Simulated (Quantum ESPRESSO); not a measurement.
# PtSe2 (Sudovikovite): phonons by level of theory, part 2 of 4

Aim: how far do the phonons of PtSe2 (Sudovikovite) hang on the functional and the potentials?

Quantum ESPRESSO 7.5; DFT LDA, scalar-relativistic, plane waves, GBRV ultrasoft pseudopotentials.

So far. Step 2 (A first look): No gap opens on this mesh, so smearing is kept; the start stands at -0.81 GPa. Step 4 (Ground state): The cell stands at -0.25 GPa, close enough for stiff modes, while soft ones can move.

The database entry behind the starting cell has ideal inner coordinates that were not refined, so it need not match the best structure at ambient conditions.

## 5. Linear response at Γ

At q = 0 one unit cell holds all displacements; symmetry groups them into irreducible representations that are solved one by one. With smeared occupations no response to a homogeneous field can be asked.

File ph.in:

```
phonons
&INPUTPH
  prefix       = 'x'
  outdir       = './tmp'
  fildyn       = 'g.dyn'
  tr2_ph       = 1.0d-18
  alpha_mix(1) = 0.4
  nmix_ph      = 8
/
0.000000000000 0.000000000000 0.000000000000
```

Command:

```console
OMP_NUM_THREADS=1 mpirun -n 8 ph.x -nk 8 -in ph.in > ph.out
```

The log of the run:

```text
[banners, grids, parts of the stress and lines that vanish by symmetry left out]
[banner, memory and clock lines left out]
Program PHONON v.7.5

     ./tmp/x.save/

     IMPORTANT: XC functional enforced from input :
     Exchange-correlation= PZ
                           (   1   1   0   0   0   0   0)
     Any further DFT definition will be discarded
     Please, verify this is what you really want

     G-vector sticks info

     negative rho (up, down):  1.674E-01 0.000E+00
     Reading collected, re-writing distributed wavefunctions in ./tmp/

     Number and degeneracy of irreps per q-point
       N         xq(1)         xq(2)         xq(3)   N irreps
       1   0.000000000   0.000000000   0.000000000       6
        1   2   1   1   2   2

     Calculation of q =    0.0000000   0.0000000   0.0000000

     phonons

     bravais-lattice index     =            4
     lattice parameter (alat)  =       7.0689  a.u.
     unit-cell volume          =     388.5665 (a.u.)^3
     number of atoms/cell      =            3
     number of atomic types    =            2
     kinetic-energy cut-off    =      40.0000  Ry
     charge density cut-off    =     240.0000  Ry
     convergence threshold     =      1.0E-18
     beta                      =       0.4000
     number of iterations used =            8
     Exchange-correlation= PZ
                           (   1   1   0   0   0   0   0)

     celldm(1)=    7.06887  celldm(2)=    0.00000  celldm(3)=    1.27023
     celldm(4)=    0.00000  celldm(5)=    0.00000  celldm(6)=    0.00000

     crystal axes: (cart. coord. in units of alat)
               a(1) = (  1.0000  0.0000  0.0000 )
               a(2) = ( -0.5000  0.8660  0.0000 )
               a(3) = (  0.0000  0.0000  1.2702 )

     reciprocal axes: (cart. coord. in units 2 pi/alat)
               b(1) = (  1.0000  0.5774 -0.0000 )
               b(2) = (  0.0000  1.1547  0.0000 )
               b(3) = (  0.0000 -0.0000  0.7873 )

     Atoms inside the unit cell:

     Cartesian axes

     site n.  atom      mass           positions (alat units)
        1  Pt    195.0840   tau(    1) = (    0.00000    0.00000    0.00000  )
        2  Se     78.9710   tau(    2) = (   -0.00000    0.57735    0.33687  )
        3  Se     78.9710   tau(    3) = (    0.50000    0.28868    0.93336  )

     Computing dynamical matrix for
                    q = (   0.0000000   0.0000000   0.0000000 )

     13 Sym.Ops. (with q -> -q+G )

     G cutoff =  303.7750  (  24387 G-vectors)     FFT grid: ( 36, 36, 45)
     G cutoff =  202.5167  (  13303 G-vectors)  smooth grid: ( 30, 30, 40)

     number of k points=   131  Marzari-Vanderbilt smearing, width (Ry)=  0.0200

     PseudoPot. # 1 for Pt read from file:
     ./pseudo/Pt.upf
     Pseudo is Ultrasoft + core correction, Zval = 16.0
     Using radial grid of  985 points,  6 beta functions with:
                l(1) =   0
                l(2) =   0
                l(3) =   1
                l(4) =   1
                l(5) =   2
                l(6) =   2
     Q(r) pseudized with  8 coefficients,  rinner =    1.300   1.300   1.300
                                                       1.300   1.300

     PseudoPot. # 2 for Se read from file:
     ./pseudo/Se.upf
     Pseudo is Ultrasoft + core correction, Zval =  6.0
     Using radial grid of  877 points,  6 beta functions with:
                l(1) =   0
                l(2) =   0
                l(3) =   1
                l(4) =   1
                l(5) =   2
                l(6) =   2
     Q(r) pseudized with  8 coefficients,  rinner =    1.300   1.300   1.300
                                                       1.300   1.300

     Mode symmetry, D_3d (-3m)  point group:

     Atomic displacements:
     There are    6 irreducible representations

     Representation     1      1 modes -  To be done

     Representation     2      2 modes -  To be done

     Representation     3      1 modes -  To be done

     Representation     4      1 modes -  To be done

     Representation     5      2 modes -  To be done

     Representation     6      2 modes -  To be done

     Alpha used in Ewald sum =   2.3000

     negative rho (up, down):  1.674E-01 0.000E+00

     Representation #   1 mode #   1

     Self-consistent Calculation

     Pert. #  1: Fermi energy shift (Ry) =    -8.1702E-02    -2.0680E-25

      iter #   1   av.it.:   7.0
      thresh= 1.000E-02 alpha_mix =  0.400 |ddv_scf|^2 =  1.460E-05

     Pert. #  1: Fermi energy shift (Ry) =     1.7663E-01    -1.0340E-25

      iter #   2   av.it.:  14.0
      thresh= 3.821E-04 alpha_mix =  0.400 |ddv_scf|^2 =  6.030E-06

     Pert. #  1: Fermi energy shift (Ry) =     1.0570E-02    -1.2925E-26

      iter #   3   av.it.:  13.6
      thresh= 2.456E-04 alpha_mix =  0.400 |ddv_scf|^2 =  5.658E-07

     Pert. #  1: Fermi energy shift (Ry) =     4.4973E-02    -1.9387E-26

      iter #   4   av.it.:  13.8
      thresh= 7.522E-05 alpha_mix =  0.400 |ddv_scf|^2 =  1.332E-08

     Pert. #  1: Fermi energy shift (Ry) =     4.3363E-02    -2.4234E-27

      iter #   5   av.it.:  14.6
      thresh= 1.154E-05 alpha_mix =  0.400 |ddv_scf|^2 =  1.499E-10

     Pert. #  1: Fermi energy shift (Ry) =     4.1990E-02    -1.9387E-26

      iter #   6   av.it.:  14.9
      thresh= 1.224E-06 alpha_mix =  0.400 |ddv_scf|^2 =  1.387E-11

     Pert. #  1: Fermi energy shift (Ry) =     4.1502E-02    -1.9387E-26

      iter #   7   av.it.:  15.2
      thresh= 3.724E-07 alpha_mix =  0.400 |ddv_scf|^2 =  1.450E-13

     Pert. #  1: Fermi energy shift (Ry) =     4.1559E-02    -1.9387E-26

      iter #   8   av.it.:  15.5
      thresh= 3.808E-08 alpha_mix =  0.400 |ddv_scf|^2 =  2.028E-15

     Pert. #  1: Fermi energy shift (Ry) =     4.1562E-02    -1.9387E-26

      iter #   9   av.it.:  14.6
      thresh= 4.503E-09 alpha_mix =  0.400 |ddv_scf|^2 =  1.392E-16

     Pert. #  1: Fermi energy shift (Ry) =     4.1562E-02    -1.9387E-26

      iter #  10   av.it.:  14.7
      thresh= 1.180E-09 alpha_mix =  0.400 |ddv_scf|^2 =  7.642E-18

     Pert. #  1: Fermi energy shift (Ry) =     4.1562E-02    -1.9387E-26

      iter #  11   av.it.:  15.2
      thresh= 2.764E-10 alpha_mix =  0.400 |ddv_scf|^2 =  9.022E-20

     End of self-consistent calculation

     Convergence has been achieved

     Representation #   2 modes #   2   3

     Self-consistent Calculation
      iter #   1   av.it.:   6.1
      thresh= 1.000E-02 alpha_mix =  0.400 |ddv_scf|^2 =  1.690E-07
      iter #   2   av.it.:  14.9
      thresh= 4.111E-05 alpha_mix =  0.400 |ddv_scf|^2 =  2.959E-08
      iter #   3   av.it.:  15.2
      thresh= 1.720E-05 alpha_mix =  0.400 |ddv_scf|^2 =  2.335E-09
[...]
End of self-consistent calculation

     Convergence has been achieved

     Representation #   3 mode #   4

     Self-consistent Calculation
[...]
End of self-consistent calculation

     Convergence has been achieved

     Representation #   4 mode #   5

     Self-consistent Calculation
[...]
End of self-consistent calculation

     Convergence has been achieved

     Representation #   5 modes #   6   7

     Self-consistent Calculation
[...]
End of self-consistent calculation

     Convergence has been achieved

     Representation #   6 modes #   8   9

     Self-consistent Calculation
[...]
iter #   4   av.it.:  16.0
      thresh= 9.594E-06 alpha_mix =  0.400 |ddv_scf|^2 =  2.683E-10
      iter #   5   av.it.:  16.0
      thresh= 1.638E-06 alpha_mix =  0.400 |ddv_scf|^2 =  4.110E-12
      iter #   6   av.it.:  15.9
      thresh= 2.027E-07 alpha_mix =  0.400 |ddv_scf|^2 =  5.593E-13
      iter #   7   av.it.:  16.3
      thresh= 7.478E-08 alpha_mix =  0.400 |ddv_scf|^2 =  3.933E-15
      iter #   8   av.it.:  16.8
      thresh= 6.271E-09 alpha_mix =  0.400 |ddv_scf|^2 =  1.231E-16
      iter #   9   av.it.:  15.6
      thresh= 1.109E-09 alpha_mix =  0.400 |ddv_scf|^2 =  1.482E-17
      iter #  10   av.it.:  16.3
      thresh= 3.850E-10 alpha_mix =  0.400 |ddv_scf|^2 =  1.150E-19

     End of self-consistent calculation

     Convergence has been achieved

     Number of q in the star =    1
     List of q in the star:
          1   0.000000000   0.000000000   0.000000000

     Diagonalizing the dynamical matrix

     q = (    0.000000000   0.000000000   0.000000000 )

 **************************************************************************
     freq (    1) =      -0.186962 [THz] =      -6.236372 [cm-1]
     freq (    2) =      -0.186962 [THz] =      -6.236372 [cm-1]
     freq (    3) =      -0.155094 [THz] =      -5.173377 [cm-1]
     freq (    4) =       4.885619 [THz] =     162.966712 [cm-1]
     freq (    5) =       4.885619 [THz] =     162.966712 [cm-1]
     freq (    6) =       6.207328 [THz] =     207.054191 [cm-1]
     freq (    7) =       6.545689 [THz] =     218.340684 [cm-1]
     freq (    8) =       6.545689 [THz] =     218.340684 [cm-1]
     freq (    9) =       6.600234 [THz] =     220.160098 [cm-1]
 **************************************************************************

     Mode symmetry, D_3d (-3m)  point group:

     freq (   1-   2) =         -6.2  [cm-1]   --> E_u  L_3'       I
     freq (   3-   3) =         -5.2  [cm-1]   --> A_2u L_2'       I
     freq (   4-   5) =        163.0  [cm-1]   --> E_g  L_3        R
     freq (   6-   6) =        207.1  [cm-1]   --> A_1g L_1        R
     freq (   7-   8) =        218.3  [cm-1]   --> E_u  L_3'       I
     freq (   9-   9) =        220.2  [cm-1]   --> A_2u L_2'       I
```

Run time: 5.2 min. Hardware: 8 MPI ranks of Arm Neoverse V2, shared host.

Numbers from this step:

| Quantity | Value |
| --- | --- |
| largest acoustic frequency at the zone centre before the sum rule | -6.24 cm⁻¹ |
| highest optical zone-centre mode (no LO-TO term) | 220.2 cm⁻¹ |
| lowest optical zone-centre mode | 163.0 cm⁻¹ |

The acoustic modes at Γ come out as far as 6.2 cm⁻¹ from zero, where they should vanish, a small numerical error.

## 6. Modes with the sum rule

A rigid shift of the crystal must cost nothing, but grids and finite bases break this; the acoustic sum rule is imposed before the matrix is diagonalised again.

File dynmat.in:

```
&INPUT
  fildyn = 'g.dyn'
  asr    = 'crystal'
  fileig = 'dynmat.eig'
/
```

Command:

```console
dynmat.x -in dynmat.in > dynmat.out
```

The log of the run:

```text
[banner, memory and clock lines left out]
Program DYNMAT v.7.5

     Reading Dynamical Matrix from file g.dyn
     ...Force constants read
     ...epsilon and Z* not read (not found on file)
     Acoustic Sum Rule: || Z*(ASR) - Z*(orig)|| =    0.000000E+00
     Acoustic Sum Rule: ||dyn(ASR) - dyn(orig)||=    5.678709E-04
     A direction for q was not specified:TO-LO splitting will be absent

     Polarizability (A^3 units)
     multiply by 1.000000 for Clausius-Mossotti correction
         0.000000    0.000000    0.000000
         0.000000    0.000000    0.000000
         0.000000    0.000000    0.000000

     IR activities are in (D/A)^2/amu units

# mode   [cm-1]    [THz]      IR
    1     -0.00   -0.0000    0.0000
    2      0.00    0.0000    0.0000
    3      0.00    0.0000    0.0000
    4    162.97    4.8856    0.0000
    5    162.97    4.8856    0.0000
    6    207.05    6.2073    0.0000
    7    218.34    6.5457    0.0000
    8    218.34    6.5457    0.0000
    9    220.17    6.6005    0.0000

[end of the log left out, with the tail of the file of modes that dynmat.x writes under the same name]
```

Run time: 0.47 s. Hardware: 1 thread.

Unit eigenvectors of the mass-weighted matrix after the sum rule; no LO-TO term. Modes at Γ, with each element's share of the kinetic energy:

```
mode  frequency (cm⁻¹)  Pt %  Se %
   1               0.0    55    45
   2               0.0    55    45
   3               0.0    55    45
   4             163.0     0   100
   5             163.0     0   100
   6             207.0     0   100
   7             218.3    45    55
   8             218.3    45    55
   9             220.2    45    55
```

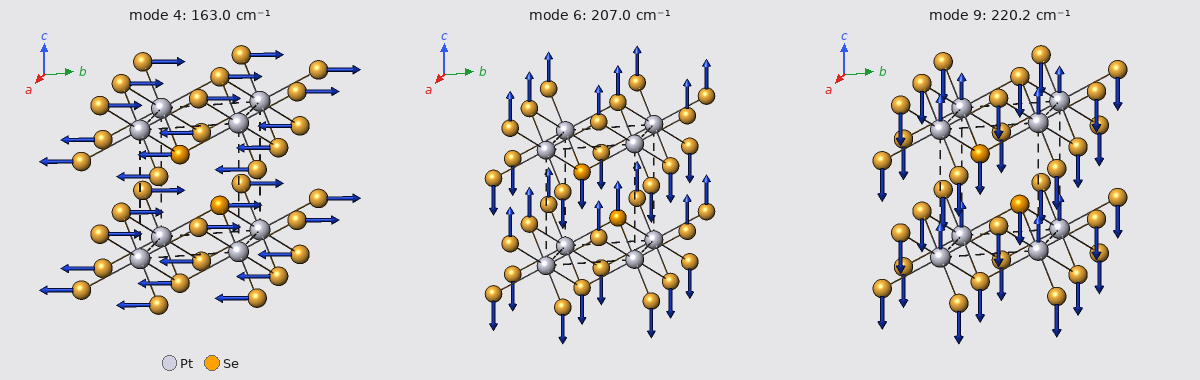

Displacement patterns of modes 4, 6 and 9 at Γ; arrows are exaggerated. Some periodic images of atoms are drawn too.

The rule moves no optical mode by more than 0.1 cm⁻¹.

## 7. Relaxing the cell and atoms, PBE, GBRV ultrasoft

Each level has its own equilibrium cell, and frequencies belong to that cell.

The potential files change with the level, under the same file names as before.

This step: DFT PBE, scalar-relativistic, plane waves, GBRV ultrasoft pseudopotentials (Quantum ESPRESSO 7.5).

File relax.in:

```
&CONTROL
  calculation   = 'vc-relax'
  prefix        = 'x'
  outdir        = './tmp'
  pseudo_dir    = './pseudo'
  tprnfor       = .true.
  tstress       = .true.
  forc_conv_thr = 2.0d-05
  etot_conv_thr = 1.0d-07
  nstep         = 40
/
&SYSTEM
  ibrav       = 4
  celldm(1)   = 7.0688748
  celldm(3)   = 1.27023437
  nat         = 3
  ntyp        = 2
  ecutwfc     = 48
  ecutrho     = 288.0
  occupations = 'smearing'
  smearing    = 'mv'
  degauss     = 0.02
/
&ELECTRONS
  conv_thr         = 1.0d-11
  mixing_beta      = 0.7
  electron_maxstep = 100
/
&IONS
/
&CELL
  press_conv_thr = 0.2
/
ATOMIC_SPECIES
 Pt    195.0840  Pt.upf
 Se     78.9710  Se.upf
ATOMIC_POSITIONS crystal
 Pt     0.000000000   0.000000000   0.000000000
 Se     0.333333333   0.666666667   0.265205920
 Se     0.666666667   0.333333333   0.734794080
K_POINTS automatic
 12 12 8 0 0 0
```

Command:

```console
OMP_NUM_THREADS=1 mpirun -n 8 pw.x -nk 8 -in relax.in > relax.out
```

The log of the run:

```text
[banners, grids, parts of the stress and lines that vanish by symmetry left out]
[banner, memory and clock lines left out]
Program PWSCF v.7.5

[...]
kinetic-energy cutoff     =      48.0000  Ry
     charge density cutoff     =     288.0000  Ry
     scf convergence threshold =      1.0E-11
[...]
energy convergence thresh.=      1.0E-07
     force convergence thresh. =      2.0E-05
     press convergence thresh. =      2.0E-01
     Exchange-correlation= SLA  PW   PBE  PBE
                           (   1   4   3   4   0   0   0)
[...]
12 Sym. Ops., with inversion, found
[...]
number of k points=   131  Marzari-Vanderbilt smearing, width (Ry)=  0.0200
[...]
End of self-consistent calculation
[...]
the Fermi energy is    12.0996 ev
!    total energy              =    -297.97612253 Ry
[...]
press convergence thresh. =      2.0E-01
     Exchange-correlation= SLA  PW   PBE  PBE
                           (   1   4   3   4   0   0   0)
[...]
12 Sym. Ops., with inversion, found
[...]
number of k points=   131  Marzari-Vanderbilt smearing, width (Ry)=  0.0200
[...]
c_bands:  1 eigenvalues not converged
[...]
End of self-consistent calculation
[...]
the Fermi energy is     8.4313 ev
!    total energy              =    -297.98753931 Ry
[...]
convergence has been achieved in  13 iterations
[...]
atom    1 type  1   force =     0.00000000    0.00000000    0.00000000
     atom    2 type  2   force =     0.00000000   -0.00000000   -0.00007285
     atom    3 type  2   force =    -0.00000000   -0.00000000    0.00007285
     Total force =     0.000103     Total SCF correction =     0.000000
[...]
total   stress  (Ry/bohr**3)                   (kbar)     P=        0.88
[...]
XML data file, charge density, pseudopotentials, collected wavefunctions
```

Run time: 2.9 min. Hardware: 8 MPI ranks.

Relaxation path:

```
step  energy less that of the first step (eV)  largest force (eV/Å)  pressure (GPa)  volume (Å³)
   1                                   0.0000                0.3273            8.20        57.58
   2                                  -0.0757                0.1856            1.88        60.02
   3                                  -0.0845                0.2668            0.44        60.86
   4                                  -0.0933                0.2768           -0.59        61.80
   5                                  -0.1043                0.2080           -1.12        62.88
   6                                  -0.1160                0.0412           -0.88        64.11
   7                                  -0.1213                0.0876           -0.22        64.76
   8                                  -0.1247                0.1449            0.29        65.17
   9                                  -0.1291                0.1550            0.73        65.76
  10                                  -0.1334                0.0938            0.82        66.68
  11                                  -0.1358                0.0213            0.57        67.76
  12                                  -0.1377                0.0226            0.30        69.35
  13                                  -0.1389                0.0164            0.15        71.29
  14                                  -0.1391                0.0158           -0.05        71.30
  15                                  -0.1392                0.0036           -0.02        71.40
  16                                  -0.1392                0.0002            0.00        71.37
  17                                  -0.1392                0.0000            0.00        71.37
  18                                  -0.1553                0.0019            0.09        71.37
```

```
     cell as run  before  after   change
           a (Å)   3.741  3.761   +0.5 %
           b (Å)   3.741  3.761   +0.5 %
           c (Å)   4.752  5.825  +22.6 %
volume (Å³/atom)   19.19  23.79  +23.9 %
```

The atoms that moved most (Å, as changes of fractional coordinates times the final cell):

```
atom     dx     dy      dz  length
 Se2  0.000  0.000  -0.246   0.246
 Se3  0.000  0.000   0.246   0.246
```

Final coordinates:

```
Pt Se
1.0
     3.76126    0.00000    0.00000
    -1.88063    3.25735    0.00000
     0.00000    0.00000    5.82526
Pt Se
1 2
Direct
  0.00000 0.00000 0.00000
  0.33333 0.66667 0.22305
  0.66667 0.33333 0.77695
```

Numbers from this step:

| Item | Value |
| --- | --- |
| volume per atom | 23.79 Å³ |
| pressure | 0.08800 GPa |

The volume changes by +23.9 % from the cell with which this run began.

## 8. Self-consistent run for the response, PBE, GBRV ultrasoft

File scf.in:

```
&CONTROL
  calculation = 'scf'
  prefix      = 'x'
  outdir      = './tmp'
  pseudo_dir  = './pseudo'
  tprnfor     = .true.
  tstress     = .true.
/
&SYSTEM
  ibrav       = 4
  celldm(1)   = 7.10774968
  celldm(3)   = 1.5487538
  nat         = 3
  ntyp        = 2
  ecutwfc     = 40.0
  ecutrho     = 240.0
  occupations = 'smearing'
  smearing    = 'mv'
  degauss     = 0.02
/
&ELECTRONS
  conv_thr         = 1.0d-12
  mixing_beta      = 0.7
  electron_maxstep = 100
/
ATOMIC_SPECIES
 Pt    195.0840  Pt.upf
 Se     78.9710  Se.upf
ATOMIC_POSITIONS crystal
 Pt     0.000000000   0.000000000   0.000000000
 Se     0.333333333   0.666666667   0.223045652
 Se     0.666666667   0.333333333   0.776954348
K_POINTS automatic
 12 12 8 0 0 0
```

Command:

```console
OMP_NUM_THREADS=1 mpirun -n 8 pw.x -nk 8 -in scf.in > scf.out
```

The log of the run:

```text
[banners, grids, parts of the stress and lines that vanish by symmetry left out]
[banner, memory and clock lines left out]
Program PWSCF v.7.5

[...]
kinetic-energy cutoff     =      40.0000  Ry
     charge density cutoff     =     240.0000  Ry
     scf convergence threshold =      1.0E-12
[...]
Exchange-correlation= SLA  PW   PBE  PBE
                           (   1   4   3   4   0   0   0)
[...]
12 Sym. Ops., with inversion, found
[...]
number of k points=   131  Marzari-Vanderbilt smearing, width (Ry)=  0.0200
[...]
End of self-consistent calculation
[...]
the Fermi energy is     8.4316 ev
!    total energy              =    -297.98607938 Ry
[...]
convergence has been achieved in  12 iterations
[...]
atom    1 type  1   force =     0.00000000   -0.00000000    0.00000000
     atom    2 type  2   force =    -0.00000000   -0.00000000    0.00002318
     atom    3 type  2   force =     0.00000000   -0.00000000   -0.00002318
     Total force =     0.000033     Total SCF correction =     0.000000
[...]
total   stress  (Ry/bohr**3)                   (kbar)     P=       -1.19
[...]
XML data file, charge density, pseudopotentials, collected wavefunctions
```

The job ended after 16 s (8 MPI ranks).

This step gave:

```
pressure : -0.119 GPa
```

[end of part 2 of 4]

[Host names and launcher messages were left out of these logs when they were recorded.]

[Logs are printed without paths, hosts, clocks, repeated set-up lines and the standing remarks that a program may print on its own settings, such as how far it seeks lower states.]

[Hosts, paths, dates, database ids (printed as entryN), source tags and the programs' standing remarks are cut or masked in the printed files.]
